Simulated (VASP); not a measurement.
Charges calculation, with input and output: MgCd3 (part 1 of 2)

MgCd3 (P6₃/mmc, 8 atoms in the cell), computed with Kohn-Sham DFT of a periodic cell, r2SCAN with D4, VASP PAW PBE potentials, recommended, no spin polarisation (VASP 6.6.1).

The structure derives from an entry of the Crystallography Open Database.

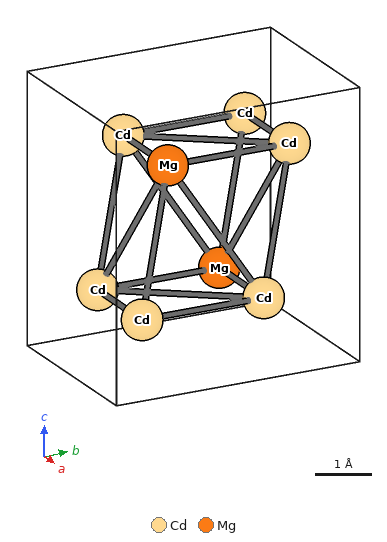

The input geometry (ball-and-stick view of the cell of the calculation, seen slightly off an axis). Near neighbours in the crystal (not all of them lie inside the picture): Cd has 8 Cd at 3.10 to 3.12 Å and 4 Mg at 3.10 to 3.12 Å; Mg has 12 Cd at 3.10 to 3.12 Å.

INCAR
```
PREC = Accurate
ENCUT = 520
EDIFF = 1E-6
ISMEAR = 1
SIGMA = 0.2
LREAL = F
LASPH = T
NELM = 60
ALGO = Normal
ISIF = 2
LWAVE = F
LCHARG = T
METAGGA = R2SCAN
LMIXTAU = T
IVDW = 13
VDW_S6 = 1.0
VDW_S8 = 0.6018749
VDW_A1 = 0.51559235
VDW_A2 = 5.77342911
LORBIT = 11
LELF = T
LVHAR = T
```

KPOINTS
```
regular mesh
0
Gamma
  5 5 5
```

POSCAR
```
Cd Mg
 1.0000000000000000
     6.2335000000000003    0.0000000000000000    0.0000000000000000
    -3.1167499999999988    5.3983693544902991    0.0000000000000000
     0.0000000000000000    0.0000000000000000    5.0449000000000002
 Cd  Mg 
   6   2
Cartesian
  1.5552582500000014  4.4968416722904188  3.7836750000000001
  1.5614917499999996  0.9015276821998801  1.2612250000000000
  3.1167500000000019  3.5953139900905393  1.2612250000000000
  0.0000000000000001  1.8030553643997598  3.7836750000000001
 -1.5552582499999990  4.4968416722904196  3.7836750000000001
  4.6720082500000011  0.9015276821998796  1.2612250000000000
  3.1167500003116753  1.7994564513168205  3.7836750000000001
 -0.0000000003116741  3.5989129031734790  1.2612250000000000
```

Hardware: 1 thread of Intel Xeon (Granite Rapids), 64 GiB of memory available, shared host.

Run as:
```bash
ase convert -i cif -o vasp MgCd3.cif POSCAR
cat potpaw_PBE.64/Cd/POTCAR potpaw_PBE.64/Mg/POTCAR > POTCAR
mpirun -np 1 vasp_std > vasp.out
```

OSZICAR
```
N       E                     dE             d eps       ncg     rms          rms(c)
DAV:   1     0.458548692103E+03    0.45855E+03   -0.40144E+04  1350   0.169E+03
DAV:   2    -0.128547663911E+03   -0.58710E+03   -0.57354E+03  1400   0.434E+02
DAV:   3    -0.151132899622E+03   -0.22585E+02   -0.22421E+02  1482   0.940E+01
DAV:   4    -0.151250975960E+03   -0.11808E+00   -0.11799E+00  1453   0.598E+00
DAV:   5    -0.151251500439E+03   -0.52448E-03   -0.52447E-03  1444   0.380E-01    0.820E+00
DAV:   6    -0.134369850728E+03    0.16882E+02   -0.16066E+01  1365   0.363E+01    0.108E+01
DAV:   7    -0.130084995400E+03    0.42849E+01   -0.69970E-01  1350   0.744E+00    0.776E+00
DAV:   8    -0.132811312953E+03   -0.27263E+01   -0.12322E+00  1355   0.822E+00    0.119E+00
DAV:   9    -0.128195708772E+03    0.46156E+01   -0.18379E+00  1425   0.616E+00    0.904E-01
DAV:  10    -0.128060123351E+03    0.13559E+00   -0.61352E-02  1395   0.982E-01    0.987E-01
DAV:  11    -0.128527781978E+03   -0.46766E+00   -0.47415E-02  1400   0.923E-01    0.482E-01
DAV:  12    -0.129373536785E+03   -0.84575E+00   -0.74611E-01  1415   0.359E+00    0.128E+00
DAV:  13    -0.129305683782E+03    0.67853E-01   -0.89845E-02  1405   0.132E+00    0.248E-01
DAV:  14    -0.129333333429E+03   -0.27650E-01   -0.32424E-03  1438   0.286E-01    0.206E-01
DAV:  15    -0.129347834888E+03   -0.14501E-01   -0.14653E-03  1435   0.196E-01    0.199E-01
DAV:  16    -0.129378549522E+03   -0.30715E-01   -0.25632E-02  1390   0.836E-01    0.131E-01
DAV:  17    -0.129378507881E+03    0.41642E-04   -0.15374E-03  1435   0.196E-01    0.814E-02
DAV:  18    -0.129378454008E+03    0.53872E-04   -0.36163E-05  1454   0.368E-02    0.702E-02
DAV:  19    -0.129378982983E+03   -0.52898E-03   -0.53387E-04  1390   0.128E-01    0.234E-02
DAV:  20    -0.129378904159E+03    0.78825E-04   -0.62784E-05  1443   0.474E-02    0.160E-02
DAV:  21    -0.129378985332E+03   -0.81173E-04   -0.55649E-05  1375   0.466E-02    0.128E-02
DAV:  22    -0.129378985512E+03   -0.17965E-06   -0.51325E-06  1081   0.139E-02
   1 F= -.13023853E+03 E0= -.13023906E+03  d E =0.160041E-02
```

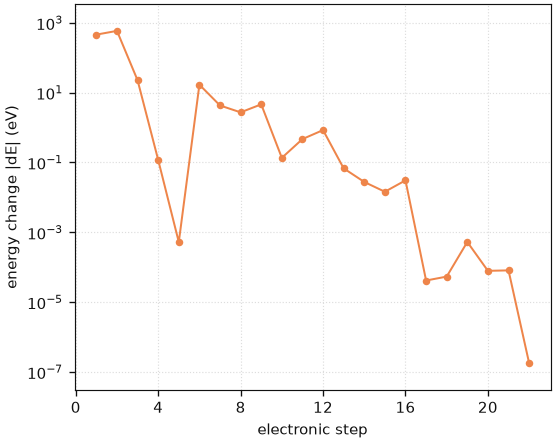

Convergence of the self-consistent field: energy change |dE| against the electronic step. It takes 22 electronic steps. The density is held fixed in the first few steps, and dE rises again when its update begins.

Parts of OUTCAR
```
PREC = Accurate
   ENCUT = 520
   EDIFF = 1E-6
   ISMEAR = 1
   LREAL = F
   LASPH = T
   NELM = 60
   ISIF = 2
   METAGGA = R2SCAN
   IVDW = 13
   VDW_S6 = 1.0
   VDW_S8 = 0.6018749
   VDW_A1 = 0.51559235
   VDW_A2 = 5.77342911
   LORBIT = 11

 ion  position               nearest neighbor table
   1  0.666  0.833  0.750-   8 3.10   8 3.10   3 3.10   3 3.10   6 3.10   6 3.10   5 3.11   4 3.11
                             7 3.12   7 3.12   5 3.12   4 3.12
   2  0.334  0.167  0.250-   7 3.10   7 3.10   4 3.10   4 3.10   5 3.10   5 3.10   6 3.11   3 3.11
                             8 3.12   8 3.12   6 3.12   3 3.12
   3  0.833  0.666  0.250-   7 3.10   7 3.10   1 3.10   1 3.10   5 3.10   5 3.10   6 3.11   2 3.11
                             8 3.12   8 3.12   6 3.12   2 3.12
   4  0.167  0.334  0.750-   8 3.10   8 3.10   2 3.10   2 3.10   6 3.10   6 3.10   5 3.11   1 3.11
                             7 3.12   7 3.12   5 3.12   1 3.12
   5  0.167  0.833  0.750-   8 3.10   8 3.10   2 3.10   2 3.10   3 3.10   3 3.10   1 3.11   4 3.11
                             7 3.12   7 3.12   4 3.12   1 3.12
   6  0.833  0.167  0.250-   7 3.10   7 3.10   1 3.10   1 3.10   4 3.10   4 3.10   3 3.11   2 3.11
                             8 3.12   8 3.12   3 3.12   2 3.12
   7  0.667  0.333  0.750-   6 3.10   6 3.10   2 3.10   2 3.10   3 3.10   3 3.10   4 3.12   1 3.12
                             5 3.12   5 3.12   1 3.12   4 3.12
   8  0.333  0.667  0.250-   5 3.10   5 3.10   1 3.10   1 3.10   4 3.10   4 3.10   2 3.12   3 3.12
                             6 3.12   6 3.12   3 3.12   2 3.12

  LATTYP: Found a hexagonal cell.
 ALAT       =     6.2335000000
 C/A-ratio  =     0.8093206064

  Lattice vectors:

 A1 = (   6.2335000000,   0.0000000000,   0.0000000000)
 A2 = (  -3.1167500000,   5.3983693545,   0.0000000000)
 A3 = (   0.0000000000,   0.0000000000,   5.0449000000)

Analysis of symmetry for initial positions (statically):
=====================================================================
 Subroutine PRICEL returns:
 Original cell was already a primitive cell.

 Routine SETGRP: Setting up the symmetry group for a
 hexagonal supercell.

 Subroutine GETGRP returns: Found 24 space group operations
 (whereof 12 operations were pure point group operations)
 out of a pool of 24 trial point group operations.

The static configuration has the point symmetry D_3d.
 The point group associated with its full space group is D_6h.

Analysis of symmetry for dynamics (positions and initial velocities):
=====================================================================
 Subroutine PRICEL returns:
 Original cell was already a primitive cell.

 Routine SETGRP: Setting up the symmetry group for a
 hexagonal supercell.

 Subroutine GETGRP returns: Found 24 space group operations
 (whereof 12 operations were pure point group operations)
 out of a pool of 24 trial point group operations.

The dynamic configuration has the point symmetry D_3d.
 The point group associated with its full space group is D_6h.

 Subroutine INISYM returns: Found 24 space group operations
 (whereof 12 operations are pure point group operations),
 and found     1 'primitive' translations

----------------------------------------------------------------------------------------

                                     Primitive cell

  volume of cell :     169.7646

  direct lattice vectors                    reciprocal lattice vectors
     6.233500000  0.000000000  0.000000000     0.160423518  0.092620561  0.000000000
    -3.116750000  5.398369354  0.000000000     0.000000000  0.185241123  0.000000000
     0.000000000  0.000000000  5.044900000     0.000000000  0.000000000  0.198219985

  length of vectors
     6.233500000  6.233500000  5.044900000     0.185241123  0.185241123  0.198219985

  position of ions in fractional coordinates (direct lattice)
     0.666000000  0.833000000  0.750000000
     0.334000000  0.167000000  0.250000000
     0.833000000  0.666000000  0.250000000
     0.167000000  0.334000000  0.750000000
     0.167000000  0.833000000  0.750000000
     0.833000000  0.167000000  0.250000000
     0.666666667  0.333333333  0.750000000
     0.333333333  0.666666667  0.250000000

  ion indices of the primitive-cell ions
   primitive index   ion index
                 1           1
                 2           2
                 3           3
                 4           4
                 5           5
                 6           6
                 7           7
                 8           8

----------------------------------------------------------------------------------------

 KPOINTS: regular mesh

Automatic generation of k-mesh.
 Grid dimensions read from file:
 generate k-points for:    5    5    5

 Generating k-lattice:

  Cartesian coordinates                     Fractional coordinates (reciprocal lattice)
     0.032084704  0.018524112  0.000000000     0.200000000  0.000000000  0.000000000
     0.000000000  0.037048225  0.000000000     0.000000000  0.200000000  0.000000000
     0.000000000  0.000000000  0.039643997     0.000000000  0.000000000  0.200000000

  Length of vectors
     0.037048225  0.037048225  0.039643997

  Shift w.r.t. Gamma in fractional coordinates (k-lattice)
     0.000000000  0.000000000  0.000000000

 Subroutine IBZKPT returns following result:
 ===========================================

 Found     15 irreducible k-points:

 Following reciprocal coordinates:
            Coordinates               Weight
  0.000000  0.000000  0.000000      1.000000
  0.200000 -0.000000  0.000000      6.000000
  0.400000 -0.000000  0.000000      6.000000
  0.200000  0.200000  0.000000      6.000000
  0.400000  0.200000  0.000000      6.000000
  0.000000  0.000000  0.200000      2.000000
  0.200000 -0.000000  0.200000     12.000000
  0.400000 -0.000000  0.200000     12.000000
  0.200000  0.200000  0.200000     12.000000
  0.400000  0.200000  0.200000     12.000000
  0.000000  0.000000  0.400000      2.000000
  0.200000 -0.000000  0.400000     12.000000
  0.400000 -0.000000  0.400000     12.000000
  0.200000  0.200000  0.400000     12.000000
  0.400000  0.200000  0.400000     12.000000
   k-points           NKPTS =     15   k-points in BZ     NKDIM =     15   number of bands    NBANDS=     45
   number of dos      NEDOS =    301   number of ions     NIONS =      8
   total plane-waves  NPLWV =  92160
   dimension x,y,z NGX =    48 NGY =   48 NGZ =   40
   dimension x,y,z NGXF=    96 NGYF=   96 NGZF=   80
   ions per type =               6   2
   NGX,Y,Z   is equivalent  to a cutoff of  12.80, 12.80, 13.18 a.u.
   NGXF,Y,Z  is equivalent  to a cutoff of  25.60, 25.60, 26.36 a.u.
 SYSTEM =  unknown system
   PREC   = accura    normal or accurate (medium, high low for compatibility)
   ISTART =      0    job   : 0-new  1-cont  2-samecut
   ICHARG =      2    charge: 1-file 2-atom 10-const
   ISPIN  =      1    spin polarized calculation?
   LNONCOLLINEAR =      F non collinear calculations
   LSORBIT =      F    spin-orbit coupling
   LASPH  =      T    aspherical Exc in radial PAW
   ENCUT  =  520.0 eV  38.22 Ry    6.18 a.u.  11.59 11.59  9.38*2*pi/ulx,y,z
   NELM   =     60;   NELMIN=  2; NELMDL= -5     # of ELM steps
   EDIFF  = 0.1E-05   stopping-criterion for ELM
   LREAL  =      F    real-space projection
   EDIFFG = 0.1E-04   stopping-criterion for IOM
   NSW    =      0    number of steps for IOM
   IBRION =     -1    ionic relax: 0-MD 1-quasi-New 2-CG
   NFREE  =      0    steps in history (QN), initial steepest desc. (CG)
   ISIF   =      2    stress and relaxation
   ISYM   =      2    0-nonsym 1-usesym 2-fastsym
   POTIM  = 0.5000    time-step for ionic-motion
   TEBEG  =    0.0;   TEEND  =   0.0 temperature during run
   PSTRESS=    0.0 pullay stress
   NELECT =      76.0000    total number of electrons
   NUPDOWN=      -1.0000    fix difference up-down
   EMIN   =  10.00;   EMAX   =-10.00  energy-range for DOS
   EFERMI =   0.00;   METHOD = LEGACY
   ISMEAR =     1;   SIGMA  =   0.20  broadening in eV -4-tet -1-fermi 0-gaus
   EFERMI_NEDOS =   21; number of points for ismear=-14 and -15
   IALGO  =     38    algorithm
   IMIX   =      4    mixing-type and parameters
     AMIX     =   0.40;   BMIX     =  1.00
     AMIX_MAG =   1.60;   BMIX_MAG =  1.00
  volume/ion in A,a.u.               =      21.22       143.20
  Fermi-wavevector in a.u.,A,eV,Ry     =   1.252363  2.366623 21.339565  1.568414
  Thomas-Fermi vector in A             =   2.386267
   LORBIT       =     11    0 simple, 1 ext, 2 COOP (PROOUT), +10 PAW based schemes
   METAGGA = R2SCAN    functional components
   LHFCALC =     F    Hartree Fock is set to
   AEXX    =    0.0000 exact exchange contribution
   IVDW    =    13    specifies the selected vdW correction
   VDW_S6         =  1.00000000  s6, scaling of the dipole-dipole dispersion
   VDW_S8         =  0.60187490  s8, scaling of the dipole-quadrupole dispersion
   VDW_A1         =  0.51559235  a1, scaling of the critical radii
   VDW_A2         =  5.77342911  a2, offset of the critical radii
   VDW_S9         =  1.00000000  s9, scaling of the three-body dispersion
   VDW_RADIUS     = 31.75063494  two-body interaction cutoff (in Angstroms)
   VDW_CNRADIUS   = 15.87531747  CN, coordination number cutoff (in Angstroms)
   LEPSILON=     F    determine dielectric tensor
   LRPA    =     F    only Hartree local field effects (RPA)
 non-spin polarized calculation
 Methfessel and Paxton  Order N= 1 SIGMA  =   0.20
  energy-cutoff  :      520.00
  volume of cell :      169.76
 maximum number of plane-waves:      4620
 NGX is ok and might be reduce to    48
   NGX = 23   NGY = 23   NGZ = 19

 number of electron      76.0000002 magnetization

 Free energy of the ion-electron system (eV)
  ---------------------------------------------------
  ext. energy  EPLUGINS =         0.00000000
  ---------------------------------------------------
  free energy    TOTEN  =      -129.37898551 eV

  energy without entropy =     -129.38058592  energy(sigma->0) =     -129.37951898

 E-fermi :   3.1987     XC(G=0): -11.3423     alpha+bet : -7.2132

 val. band max:        3.1479761936   @ k =   0.2000  -0.0000   0.0000
 cond. band min:       3.2260313076   @ k =   0.4000  -0.0000   0.0000
 fundamental gap:      0.0780551141
 Fermi energy:         3.1987079903
```

Cost: the VASP run behind this (8 atoms in its input) needed 4.4 min of wall time on one MPI rank of Intel Xeon 6975P-C (Granite Rapids). The machine was shared with other jobs.
